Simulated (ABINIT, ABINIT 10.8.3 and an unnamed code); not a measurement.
# Do two plane-wave codes agree on CsHgF3 (Pm-3m)?

Aim: repeat a many-body step on CsHgF3 (Pm-3m) in a second program.

Main program and level: ABINIT 10.8.3 and the unnamed code; LDA and many-body steps on it, plane waves.

### 1. The structure

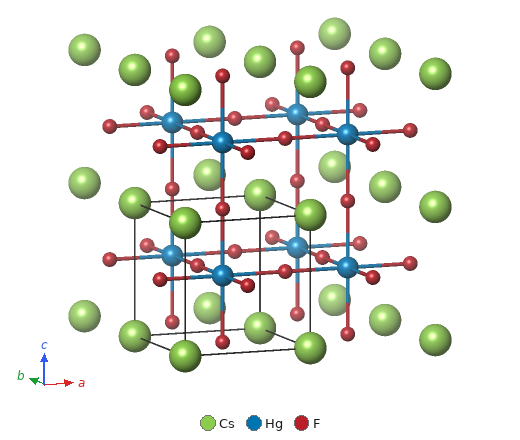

Start, viewed slightly off an axis; caesium green, mercury blue, fluorine red. 2×2×2 cells are drawn. Some periodic images of atoms are drawn too.

The cell and positions come from the Crystallography Open Database and are kept as given unless a step says otherwise. Spin-orbit coupling is left out unless a step names it.

### 2. Empty states on the mesh, 2×2×2 mesh, 105 bands

This step: ABINIT 10.8.3; DFT, LDA, plane waves, norm-conserving pseudopotentials.

The sums over transitions need many empty states on a uniform mesh; this step solves for them.

The input, run.abi:

```
acell 3*1.0 Angstrom
rprim 
  4.570000000000 0.000000000000 0.000000000000
  0.000000000000 4.570000000000 0.000000000000
  0.000000000000 0.000000000000 4.570000000000
ntypat 3
znucl 55 80 9
natom 5
typat 1 2 3 3 3
xred 
  0.000000000000 0.000000000000 0.000000000000
  0.500000000000 0.500000000000 0.500000000000
  0.000000000000 0.500000000000 0.500000000000
  0.500000000000 0.000000000000 0.500000000000
  0.500000000000 0.500000000000 0.000000000000
pp_dirpath "pseudos"
pseudos "Cs.upf, Hg.upf, F.upf"
ecut 36
ngkpt 2 2 2
nshiftk 1
shiftk 0 0 0
kptopt 1
chksymbreak 0
irdden 1
istwfk *1
nband 105
prtvol 0
optdriver 6
gwr_task "HDIAGO"
paral_kgb 0
occopt 1
indata_prefix "in"
outdata_prefix "out"
tmpdata_prefix "tmp"
```

Command:

```
OMP_NUM_THREADS=1 mpirun -n 56 abinit run.abi > log
```

The log of the run:

```text
.Version 10.8.3 of ABINIT. v10.8.2 released Aug 2026.

 Symmetries : space group Pm -3 m (#221); Bravais cP (primitive cubic)
[... echo of the input left out ...]
== DATASET  1 ==================================================================
-   mpi_nproc: 56, omp_nthreads: 1 (-1 if OMP is not activated)

--- !DatasetInfo
iteration_state: {dtset: 1, }
dimensions: {natom: 5, nkpt: 4, mband: 105, nsppol: 1, nspinor: 1, nspden: 1, mpw: 6704, }
cutoff_energies: {ecut:  36.0, pawecutdg:  -1.0, }
[...]
Indirect band gap semiconductor
 Fundamental gap:     0.445 (eV)
   VBM:     2.484 (eV) at k: [ 5.0000E-01,  5.0000E-01,  5.0000E-01]
   CBM:     2.929 (eV) at k: [ 0.0000E+00,  0.0000E+00,  0.0000E+00]
 Direct gap:         2.582 (eV) at k: [ 0.0000E+00,  0.0000E+00,  0.0000E+00]

== END DATASET(S) ==============================================================
================================================================================

 -outvars: echo values of variables after computation  --------
           etotal      0.0000000000E+00
            nband         105
             nkpt           4
          spgroup         221
 [... the other variables as echoed above ...]

 Calculation completed.
```

Wall time 54 s (56 MPI ranks of Arm Neoverse N1, host not shared); peak memory 32 GiB.

Numbers from this step:

```
gap                                                           : 0.4452 eV
k of the valence top                                          : 0.5, 0.5, 0.5
k of the conduction bottom                                    : 0, 0, 0
least direct gap                                              : 2.582 eV
k points computed                                             : 4
lowest point of the top converged band, above the valence top : 40.88 eV
```

On this mesh the gap is 0.445 eV.

The density comes from a self-consistent run that is not shown.

### 3. Screening, 2×2×2 mesh, 97 bands, screening to 122.5 eV

The RPA dielectric matrix is built and inverted for each q.

This step: RPA screening on LDA, plane waves, norm-conserving pseudopotentials.

Changes to run.abi since step 2:

```diff
@@ -23,10 +23,12 @@
 chksymbreak 0
-irdden 1
 istwfk *1
-nband 105
-prtvol 0
-optdriver 6
-gwr_task "HDIAGO"
-paral_kgb 0
 occopt 1
+irdwfk 1
+optdriver 3
+nband 97
+ecuteps 4.5
+inclvkb 2
+awtr 1
+symchi 1
+fftalg 112
 indata_prefix "in"
```

The log of the run:

```text
.Version 10.8.3 of ABINIT. v10.8.2 released Aug 2026.

 Symmetries : space group Pm -3 m (#221); Bravais cP (primitive cubic)
[... echo of the input left out ...]
== DATASET  1 ==================================================================
-   mpi_nproc: 56, omp_nthreads: 1 (-1 if OMP is not activated)

--- !DatasetInfo
iteration_state: {dtset: 1, }
dimensions: {natom: 5, nkpt: 4, mband: 97, nsppol: 1, nspinor: 1, nspden: 1, mpw: 6704, }
cutoff_energies: {ecut:  36.0, pawecutdg:  -1.0, }
electrons: {nelect:   5.00000000E+01, charge:   0.00000000E+00, occopt:   1.00000000E+00, tsmear:   1.00000000E-02, }

 SCREENING: Calculation of the susceptibility and dielectric matrices

 Based on a program developped by R.W. Godby, V. Olevano, G. Onida, and L. Reining.
 Incorporated in ABINIT by V. Olevano, G.-M. Rignanese, and M. Torrent.
.Using double precision arithmetic ; gwpc =  8

[... cell and pseudopotentials left out ...]
--------------------------------------------------------------------------------

 ==== K-mesh for the wavefunctions ====
 Number of points in the irreducible wedge :     4
[... list of points left out ...]
 Together with 48 symmetry operations and time-reversal symmetry
 yields     8 points in the full Brillouin Zone.

 ==== Q-mesh for the screening function ====
 Number of points in the irreducible wedge :     4
[... list of points left out ...]
 Together with 48 symmetry operations and time-reversal symmetry
 yields     8 points in the full Brillouin Zone.

 setmesh: FFT mesh size selected  =    32x   32x   32
          total number of points  =        32768

 vcoul_init : cutoff-mode = AUXILIARY_FUNCTION
 q-points for optical limit:   1
     1)      0.000010    0.000020    0.000030

- screening: taking advantage of time-reversal symmetry
- Maximum band index for partially occupied states nbvw = 25
- Remaining bands to be divided among processors   nbcw = 72
- Number of bands treated by each node ~1

 Number of electrons calculated from density =   50.0000; Expected =   50.0000
 average of density, n =  0.077629
 r_s =    1.4542
 omega_plasma =   26.8762 [eV]

 calculating chi0 at frequencies [eV] :
  1    0.000000E+00    0.000000E+00
  2    0.000000E+00    2.687621E+01

--------------------------------------------------------------------------------
  q-point number  1        q = ( 0.000000, 0.000000, 0.000000) [r.l.u.]
--------------------------------------------------------------------------------
[... chi0 elements left out ...]
 For q-point:  0.000010 0.000020 0.000030
  dielectric constant =   3.3564
  dielectric constant without local fields =   3.6180

  Average fulfillment of the sum rule on Im[epsilon] for q-point    1 :     42.72  [%]
[... wings left out ...]
  q-point number  2        q = ( 0.500000, 0.000000, 0.000000) [r.l.u.]
--------------------------------------------------------------------------------
[... chi0 elements left out ...]
  Average fulfillment of the sum rule on Im[epsilon] for q-point    2 :     52.18  [%]

 [... 2 further q-points ...]
```

The job ended after 12 s (56 MPI ranks; peak memory 10 GiB; 11 min of CPU time).

Numbers from this step:

```yaml
eps_infinity_with_local_fields_on_this_mesh_along_the_program_s_q_direction: 3.356
the_same_without_local_fields: 3.618
plasma_frequency: 26.88 eV
plane_waves_in_the_screening_matrix: 305
```

Local fields lower ε∞ by 7 %. On a Γ-centred mesh this coarse the value itself is usually too large, while a short band sum pulls it down.

### 4. ABINIT, norm-conserving, Godby-Needs plasmon pole

The self-energy is evaluated for the states that the input lists, and the levels follow from it, in one-shot runs by the linearised quasiparticle equation.

This step: G0W0 on LDA, plane waves, norm-conserving pseudopotentials.

Changes to run.abi since step 3:

```diff
@@ -26,9 +26,18 @@
 irdwfk 1
-optdriver 3
+optdriver 4
 nband 97
+gwcalctyp 0
+ecutsigx 36
+symsigma 1
+nkptgw 2
+kptgw 
+  0.5000000000 0.5000000000 0.0000000000
+  0.0000000000 0.0000000000 0.0000000000
+bdgw 
+  23 27
+  23 28
 ecuteps 4.5
-inclvkb 2
-awtr 1
-symchi 1
-fftalg 112
+irdscr 1
+ppmodel 1
+fftgw 11
 indata_prefix "in"
```

The log of the run:

```text
.Version 10.8.3 of ABINIT. v10.8.2 released Aug 2026.

 Symmetries : space group Pm -3 m (#221); Bravais cP (primitive cubic)
[... echo of the input left out ...]
== DATASET  1 ==================================================================
-   mpi_nproc: 56, omp_nthreads: 1 (-1 if OMP is not activated)

--- !DatasetInfo
iteration_state: {dtset: 1, }
dimensions: {natom: 5, nkpt: 4, mband: 97, nsppol: 1, nspinor: 1, nspden: 1, mpw: 6704, }
cutoff_energies: {ecut:  36.0, pawecutdg:  -1.0, }
electrons: {nelect:   5.00000000E+01, charge:   0.00000000E+00, occopt:   1.00000000E+00, tsmear:   1.00000000E-02, }

 SIGMA: Calculation of the GW corrections

 Based on a program developped by R.W. Godby, V. Olevano, G. Onida, and L. Reining.
 Incorporated in ABINIT by V. Olevano, G.-M. Rignanese, and M. Torrent.
.Using double precision arithmetic ; gwpc =  8

[... cell and pseudopotentials left out ...]
--------------------------------------------------------------------------------

 ==== K-mesh for the wavefunctions ====
 Number of points in the irreducible wedge :     4
[... list of points left out ...]
 Together with 48 symmetry operations and time-reversal symmetry
 yields     8 points in the full Brillouin Zone.

 ==== Q-mesh for screening function ====
 Number of points in the irreducible wedge :     4
[... list of points left out ...]
 Together with 48 symmetry operations and time-reversal symmetry
 yields     8 points in the full Brillouin Zone.

 vcoul_init : cutoff-mode = AUXILIARY_FUNCTION
 q-points for optical limit:   1
     1)      0.000010    0.000020    0.000030
 setmesh: FFT mesh size selected  =    25x   25x   25
          total number of points  =        15625

 Number of electrons calculated from density =   50.0000; Expected =   50.0000
 average of density, n =  0.077629
 r_s =    1.4542
 omega_plasma =   26.8762 [eV]

 === KS Band Gaps ===
  >>>> For spin  1
   Minimum direct gap =   2.5823 [eV], located at k-point      :   0.0000  0.0000  0.0000
   Fundamental gap    =   0.4452 [eV], Top of valence bands at :   0.5000  0.5000  0.5000
                                       Bottom of conduction at :   0.0000  0.0000  0.0000
 SIGMA fundamental parameters:
 PLASMON POLE MODEL  1
 number of plane-waves for SigmaX                 6667
 number of plane-waves for SigmaC and W            305
 number of plane-waves for wavefunctions          6667
 number of bands                                    97
 number of independent spin polarizations            1
 number of spinorial components                      1
 number of k-points in IBZ                           4
 number of q-points in IBZ                           4
 number of symmetry operations                      48
 number of k-points in BZ                            8
 number of q-points in BZ                            8
 number of frequencies for dSigma/dE                 9
 frequency step for dSigma/dE [eV]                0.25
 number of omega for Sigma on real axis              0
 max omega for Sigma on real axis  [eV]           0.00
 zcut for avoiding poles [eV]                     0.10

 EPSILON^-1 parameters (SCR file):
 dimension of the eps^-1 matrix on file            305
 dimension of the eps^-1 matrix used               305
 number of plane-waves for wavefunctions          6667
 number of bands                                    97
 number of q-points in IBZ                           4
 number of frequencies                               2
 number of real frequencies                          1
 number of imag frequencies                          1

 matrix elements of self-energy operator (all in [eV])

 Perturbative Calculation

--- !SelfEnergy_ee
iteration_state: {dtset: 1, }
kpoint     : [   0.500,    0.500,    0.000, ]
spin       : 1
KS_gap     :    4.095
QP_gap     :    6.255
Delta_QP_KS:    2.159
data: !SigmaeeData |
     Band     E0 <VxcDFT>   SigX SigC(E0)      Z dSigC/dE  Sig(E)    E-E0       E
       23   0.449 -22.195 -29.531   6.162   0.770  -0.298 -23.099  -0.904  -0.455
       24   0.449 -22.195 -29.531   6.162   0.770  -0.298 -23.099  -0.904  -0.455
       25   2.484 -24.708 -29.994   4.918   0.791  -0.263 -25.000  -0.292   2.192
       26   6.579 -18.573 -13.879  -2.381   0.808  -0.238 -16.705   1.867   8.447
       27  10.255 -10.770  -5.904  -2.962   0.855  -0.169  -9.142   1.628  11.883

--- !SelfEnergy_ee
iteration_state: {dtset: 1, }
kpoint     : [   0.000,    0.000,    0.000, ]
spin       : 1
KS_gap     :    2.582
QP_gap     :    5.074
Delta_QP_KS:    2.492
data: !SigmaeeData |
     Band     E0 <VxcDFT>   SigX SigC(E0)      Z dSigC/dE  Sig(E)    E-E0       E
       23   0.347 -21.417 -28.701   6.071   0.764  -0.310 -22.343  -0.927  -0.579
       24   0.347 -21.417 -28.701   6.071   0.764  -0.310 -22.343  -0.927  -0.579
       25   0.347 -21.417 -28.701   6.071   0.764  -0.310 -22.343  -0.927  -0.579
       26   2.929 -13.755  -9.034  -2.861   0.842  -0.188 -12.189   1.565   4.495
       27   8.932  -8.337  -3.578  -3.151   0.868  -0.151  -6.941   1.396  10.328
       28   8.932  -8.337  -3.578  -3.151   0.868  -0.151  -6.941   1.396  10.328

== END DATASET(S) ==============================================================
================================================================================

 -outvars: echo values of variables after computation  --------
           etotal      0.0000000000E+00
            nband          97
             nkpt           4
          spgroup         221
 [... the other variables as echoed above ...]

 Calculation completed.
```

It took 6.5 s on 56 MPI ranks; peak memory 7 GiB; 5.9 min of CPU time.

Numbers from this step:

- G0W0 gap on the points computed: 2.303 eV
- starting gap on the mesh: 0.4452 eV
- k of the valence top: 0.5, 0.5, 0
- k of the conduction bottom: 0, 0, 0
- Z at the valence top: 0.791
- Z at the conduction bottom: 0.842
- least direct G0W0 gap on the computed points: 5.074 eV

The gap on the mesh goes from 0.45 eV to 2.30 eV, a correction of +1.86 eV.

(Continued in part 2 of 2.)

[Paths, hosts, dates, memory and timing lines, banners, echoed tables and standing remarks are left out of the program output.]

[Logs are printed without paths, hosts, clocks, repeated set-up lines and the standing remarks that a program may print on its own settings, such as how far it seeks lower states.]

[Runs of the session that timed out or met a known fault of the program may be left out.]

[Hosts, paths, dates, database ids (printed as entryN), source tags and the programs' standing remarks are cut or masked in the printed files.]

[G0W0 gaps are taken among the corrected bands and points alone; a level outside them can change the order at an edge.]

[Where the unnamed code stands beside ABINIT at settings called matched, ABINIT's density can come from a denser mesh and the files from another edition; pairs whose starting gaps differed by over 0.03 eV were left out, so agreement reads better than it is.]
